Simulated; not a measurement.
**Run report: Cu (charge +1), single-point calculation (part 1 of 2)**

The run: single-point calculation of Cu (27 atoms in the cell, total charge +1). Method and program: DFT, PBEsol, plane waves, PAW, no spin polarisation.

The structure derives from a Materials Project entry.

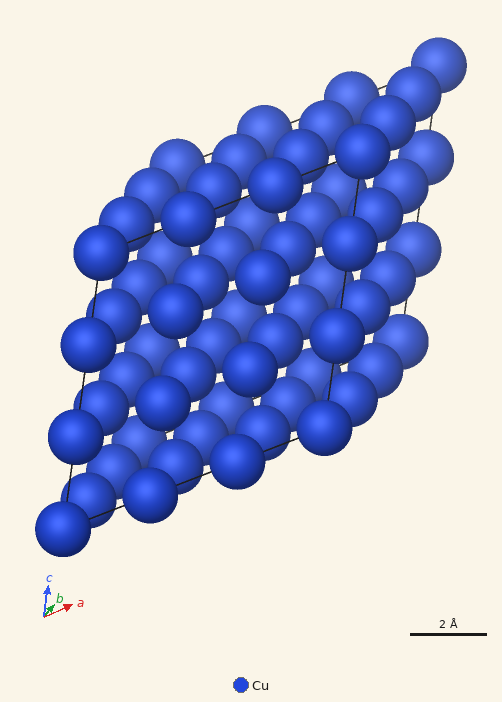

The input geometry (spheres-only view of the cell of the calculation, seen slightly off an axis).

### Input
```yaml
crystal:
  lattice:
    - [-5.3451189122, -5.3451189122, 0.0]
    - [-5.3451189122, 0.0, -5.3451189122]
    - [0.0, -5.3451189122, -5.3451189122]
  atoms:
    - { symbol: Cu, position: [0.6666666667, 0.6666666667, 0.6666666667] }
    - { symbol: Cu, position: [0.3333333333, 0.6666666667, 0.6666666667] }
    - { symbol: Cu, position: [0.0, 0.6666666667, 0.6666666667] }
    - { symbol: Cu, position: [0.6666666667, 0.3333333333, 0.6666666667] }
    - { symbol: Cu, position: [0.3333333333, 0.3333333333, 0.6666666667] }
    - { symbol: Cu, position: [0.0, 0.3333333333, 0.6666666667] }
    - { symbol: Cu, position: [0.6666666667, 0.0, 0.6666666667] }
    - { symbol: Cu, position: [0.3333333333, 0.0, 0.6666666667] }
    - { symbol: Cu, position: [0.0, 0.0, 0.6666666667] }
    - { symbol: Cu, position: [0.6666666667, 0.6666666667, 0.3333333333] }
    - { symbol: Cu, position: [0.3333333333, 0.6666666667, 0.3333333333] }
    - { symbol: Cu, position: [0.0, 0.6666666667, 0.3333333333] }
    - { symbol: Cu, position: [0.6666666667, 0.3333333333, 0.3333333333] }
    - { symbol: Cu, position: [0.3333333333, 0.3333333333, 0.3333333333] }
    - { symbol: Cu, position: [0.0, 0.3333333333, 0.3333333333] }
    - { symbol: Cu, position: [0.6666666667, 0.0, 0.3333333333] }
    - { symbol: Cu, position: [0.3333333333, 0.0, 0.3333333333] }
    - { symbol: Cu, position: [0.0, 0.0, 0.3333333333] }
    - { symbol: Cu, position: [0.6666666667, 0.6666666667, 0.0] }
    - { symbol: Cu, position: [0.3333333333, 0.6666666667, 0.0] }
    - { symbol: Cu, position: [0.0, 0.6666666667, 0.0] }
    - { symbol: Cu, position: [0.6666666667, 0.3333333333, 0.0] }
    - { symbol: Cu, position: [0.3333333333, 0.3333333333, 0.0] }
    - { symbol: Cu, position: [0.0, 0.3333333333, 0.0] }
    - { symbol: Cu, position: [0.6666666667, 0.0, 0.0] }
    - { symbol: Cu, position: [0.3333333333, 0.0, 0.0] }
    - { symbol: Cu, position: [0.0, 0.0, 0.0] }
basis:
  ecutwfc: "550 eV"
  xc_grid: 2
kpoints:
  mp_grid: { grid: [4, 4, 4], shift: [0.0, 0.0, 0.0] }
hamiltonian:
  xc: pbesol
scf:
  occupations: { method: gaussian, width: 0.1 }
output:
  forces: true
  eigenvalues: true
  stress: true
total_charge: 1
```

Command:
```bash
dft run input.yaml --threads 4 --pin off --max-ram 8192MiB --backend cpu --events-out ev --progress --plain --runs-dir out
```

### What the program printed
```
Engine: dft, x86_64-unknown-linux-gnu
Pseudopotentials: kind: paw
Pseudopotential: Cu, paw, valence charge 19, recommended cutoff 420 eV (normal), Cu.paw
Functional definition: PBEsol
  exchange = pbesol_x
  correlation = pbesol_c
Crystal: 27 atoms, lattice volume = 305.423 Å³
Basis set: ecut = 550 eV, 8873 PW (Γ), exchange–correlation on 120×120×120 points (8 copies of the dense FFT grid, shifted against one another)
Bands: 308, of which v1, the nominal top of the filled ones, is band 256 counted from 1 (255 counted from 0)
Symmetry: 1296 space group operations
Space group: Fm-3m (ITA 225), of the structure as read, at distance tolerance 6.7e-5 Å
k-points: 8 of 64
Non-local potential: Cu, projectors of the file, l = 0: 3, l = 1: 2, l = 2: 3, l = 3: 1
PAW form: soft (Blöchl's): semilocal exchange-correlation on the pseudo side does not see the compensation charge
PAW frozen core: Cu, regenerated for the run's functional, and the local potential with it (the file was generated under x = pbe(κ = 0.804, μ = 0.2195149727645171), c = pbe(β = 0.06672455060314922))
PAW one-centre angular grid: Cu, 590 points (default); XC on 64 Gauss nodes
Initial density: superposition of atomic densities (neutral atoms scaled as one to the charged cell's electrons: chi_scale 0, normalization atom), corrected by the library's trained network
Initial wavefunctions: pseudopotential atomic-orbital guess
Functional: x = pbesol(κ = 0.804, μ = 0.12345679012345678), c = pbesol(β = 0.046)
SCF iter   1: F=—  HF=-177914.382626 eV  |F-HF|=—  |Δ(HF+E_count)|=         —  Δρ=1.74e-2  dr2=5.62e-1  ethr=1.77e-3  ⟨swp⟩=4.8  Hψ=7468  notcnv=0  defer=174
preconditioner: auto → Resta (q_TF=auto, 2.974 Å⁻¹)  ε∞=13.0  [insulator: Δε(μ)=0.134 eV  Ē_g=10.538 eV  σ=0.100 eV  W_gap=0.65  n_scr=136 (ndim 8)  ℏωp=36.6 eV  f_vac=0.000  D(μ)=14.08/eV (n_scr^D=136)  ε∞_Penn≈13.0]
SCF iter   2: F=—  HF=-177914.261802 eV  |F-HF|=—  |Δ(HF+E_count)|=   1.21e-1  Δρ=5.01e-3  dr2=5.73e-2  ethr=1.10e-4  ⟨swp⟩=1.0  Hψ=2840  notcnv=0  defer=244
preconditioner: auto → Kerker (q_TF=auto, 2.974 Å⁻¹)  [metal: Δε(μ)=0.076 eV  Ē_g=10.479 eV  σ=0.100 eV  W_gap=0.41  n_scr=136 (ndim 8)  ℏωp=36.6 eV  f_vac=0.000  D(μ)=14.59/eV (n_scr^D=136)]
SCF iter   3: F=—  HF=-177914.258808 eV  |F-HF|=—  |Δ(HF+E_count)|=   2.99e-3  Δρ=8.86e-4  dr2=1.98e-3  ethr=1.12e-5  ⟨swp⟩=2.0  Hψ=3364  notcnv=0  defer=244
SCF iter   4: F=—  HF=-177914.265550 eV  |F-HF|=—  |Δ(HF+E_count)|=   6.74e-3  Δρ=1.11e-3  dr2=1.38e-3  ethr=3.86e-7  ⟨swp⟩=2.0  Hψ=4128  notcnv=0  defer=244
SCF iter   5: F=—  HF=-177914.268173 eV  |F-HF|=—  |Δ(HF+E_count)|=   2.62e-3  Δρ=7.17e-5  dr2=7.73e-6  ethr=2.69e-7  ⟨swp⟩=2.0  Hψ=4170  notcnv=0  defer=244
SCF iter   6: F=—  HF=-177914.267960 eV  |F-HF|=—  |Δ(HF+E_count)|=   2.13e-4  Δρ=2.42e-5  dr2=1.28e-6  ethr=1.51e-9  ⟨swp⟩=2.2  Hψ=3028  notcnv=0  defer=244
SCF iter   7: F=-177914.267960 eV  HF=-177914.267960 eV  |F-HF|=1.70e-8  |Δ(HF+E_count)|=   7.15e-8  Δρ=4.11e-6  dr2=4.24e-8  ethr=1.95e-11  ⟨swp⟩=6.9  Hψ=10218  notcnv=0
SCF 1 converged in 7 iterations: F = -177914.267960 eV  dr2 = 4.24e-8
  greatest PAW one-centre occupation: 1.000 electrons in one spin orbital (limit 2), on the Cu atom at site 26 (counted from 0), in its partial waves of l = 0
SCF converged after 7 iterations
Free energy (F): -177914.267960 eV
Harris-Foulkes:  -177914.267960 eV  (|F-HF|=1.70e-8)
Internal energy: -177914.193572 eV  (E = F + TS)
E sigma→0 (E₀):  -177914.230766 eV
Entropy (-TS):   -0.074388 eV (-2.755 meV/atom)
Fermi energy:    17.340420 eV
--- Per-component energies (eV) ---
  E_band       = -9361.337082
  E_kinetic    = 8098.843954
  E_local      = -107167.292779  (includes V_loc(G=0)·N_el)
  E_nonlocal   = 10548.813312
  E_hartree    = 47186.869496
  E_xc         = -2403.461516
  E_vxc        = -3115.376063  (∫ρ·V_xc dr)
  E_paw        = -43890.774639  (= ΣΔE_a)
  E_vpaw       = -12099.997446  (= ΣTr[D̂ρ^β])
  E_aug_tail   = 0.002160  (compensation charges beyond the density's cutoff)
  E_ewald      = -90292.761019
  E_core_change = 5.567459  (= ΣΔE_core)
  E_smearing   = -0.074388  (= −TS)
  E_closure    = -0.000000  (closes the sum)
  E_deformation_potential = 23.685241  (in the stress; not in F)
  Σ components = -177914.267960   (vs F -177914.267960, Δ=0.00e0)
--- Forces (eV/Å), atoms counted from 1 ---
  atom   1  Cu     0.00000000    -0.00000000     0.00000000
  atom   2  Cu    -0.00000000     0.00000000    -0.00000000
  atom   3  Cu     0.00000000    -0.00000000     0.00000000
  atom   4  Cu    -0.00000000     0.00000000     0.00000000
  atom   5  Cu    -0.00000000     0.00000000    -0.00000000
  atom   6  Cu     0.00000000     0.00000000    -0.00000000
  atom   7  Cu     0.00000000    -0.00000000     0.00000000
  atom   8  Cu     0.00000000    -0.00000000     0.00000000
  atom   9  Cu     0.00000000    -0.00000000     0.00000000
  atom  10  Cu    -0.00000000    -0.00000000    -0.00000000
  atom  11  Cu     0.00000000     0.00000000     0.00000000
  atom  12  Cu    -0.00000000     0.00000000    -0.00000000
  atom  13  Cu     0.00000000    -0.00000000    -0.00000000
  atom  14  Cu     0.00000000    -0.00000000    -0.00000000
  atom  15  Cu     0.00000000    -0.00000000    -0.00000000
  atom  16  Cu    -0.00000000    -0.00000000     0.00000000
  atom  17  Cu    -0.00000000     0.00000000     0.00000000
  atom  18  Cu     0.00000000     0.00000000    -0.00000000
  atom  19  Cu     0.00000000    -0.00000000    -0.00000000
  atom  20  Cu    -0.00000000    -0.00000000     0.00000000
  atom  21  Cu     0.00000000     0.00000000    -0.00000000
  atom  22  Cu     0.00000000     0.00000000     0.00000000
  atom  23  Cu     0.00000000     0.00000000    -0.00000000
  atom  24  Cu     0.00000000    -0.00000000     0.00000000
  atom  25  Cu     0.00000000    -0.00000000    -0.00000000
  atom  26  Cu     0.00000000    -0.00000000     0.00000000
  atom  27  Cu     0.00000000    -0.00000000    -0.00000000
  max |Σ_I F_I| component: 1.37e-25 eV/Å
--- Stress (GPa, compression-positive) ---
        0.365399       0.000000      -0.000000
       -0.000000       0.365399      -0.000000
        0.000000       0.000000       0.365399
  P = ⅓ Tr σ = 0.3654 GPa (3.654 kbar)
--- Band table (eV; the first three rows and the last of 8) ---
  k-point 0: bands = ["-94.8775", "-94.8647", "-94.8647", "-94.8647", "-94.8647", "-94.8647", "-94.8647", "-94.8647", "-94.8647", "-94.8605", ... 98 levels left out ..., "7.7806", "11.2395", "11.2395", "11.2395", "11.2395", "11.2395", "11.2395", "11.2395", "11.2395", "11.9577", "11.9577", "11.9577", "11.9577", "11.9577", "11.9577", "13.2185", "13.2185", "13.2185", "13.2185", "13.2185", "13.2185", "13.2584", "13.2584", "13.2584", "13.2584", "13.2584", "13.2584", "13.2584", "13.2584",
      "13.2584", "13.2584", "13.2584", "13.2584", "13.4331", "13.4331", "13.4331", "13.4331", "13.4331", "13.4331", "13.4331", "13.4331", "13.4331", "13.4331", "13.4331", "13.4331", "14.2135", "14.2135", "14.2135", "14.2135", "14.2135", "14.2135", "14.2135", "14.2135", "14.2135", "14.2135", "14.2135", "14.2135", "14.3361", "14.3361", "14.3361", "14.3361", "14.3361", "14.3361", "14.3361", "14.3361", "14.3639", "14.3639", "14.3639", "14.4531",
      "14.4531", "14.4531", "14.4531", "14.4531", "14.4531", "14.4531", "14.4531", "14.4531", "14.4531", "14.4531", "14.4531", "14.4531", "14.4531", "14.4531", "14.4531", "15.1819", "15.1819", "15.1819", "15.1819", "15.1819", "15.1819", "15.1819", "15.1819", "15.1819", "15.1819", "15.1819", "15.1819", "15.2616", "15.2616", "15.3400", "15.3400", "15.3400", "15.3400", "15.3400", "15.3400", "15.5130", "15.5130", "15.5130", "15.5130", "15.5130",
      "15.5130", "15.5130", "15.5130", "15.5130", "15.5130", "15.5130", "15.5130", "15.5812", "15.5812", "15.5812", "15.5812", "15.5812", "15.5812", "15.5812", "15.5812", "15.5812", "15.5812", "15.5812", "15.5812", "15.5812", "15.5812", "15.5812", "15.5812", "15.6551", "15.6551", "15.6551", "15.6551", "15.6551", "15.6551", "15.6551", "15.6551", "15.6551", "15.6551", "15.6551", "15.6551", "15.7060", "15.7060", "15.7060", "15.7060", "15.7060",
      "15.7060", "20.8673", "20.8673", "20.8673", "20.8673", "20.8673", "20.8673", "20.8673", "20.8673", "20.8673", "20.8673", "20.8673", "20.8673", "23.5905", "23.5905", "23.5905", "23.5905", "23.5905", "23.5905", "23.5905", "23.5905", "23.5905", "23.5905", "23.5905", "23.5905", "26.3075", "26.3075", "26.3075", "26.3075", "26.3075", "26.3075", "26.3075", "26.3075", "26.3075", "26.3075", "26.3075", "26.3075", "26.3942", "26.3942", "26.3942",
      "26.3942", "26.3942", "26.3942", "26.3942", "26.3942", "31.5309", "31.5309", "31.5309", "31.5309", "31.5309", "31.5309"]
```

The run behind this (27 atoms in its input) needed 41 s of wall time on 4 threads of AMD EPYC (Zen 3), with a peak memory of 3 GiB. The host was shared, so the time is rough. The program was a development build.
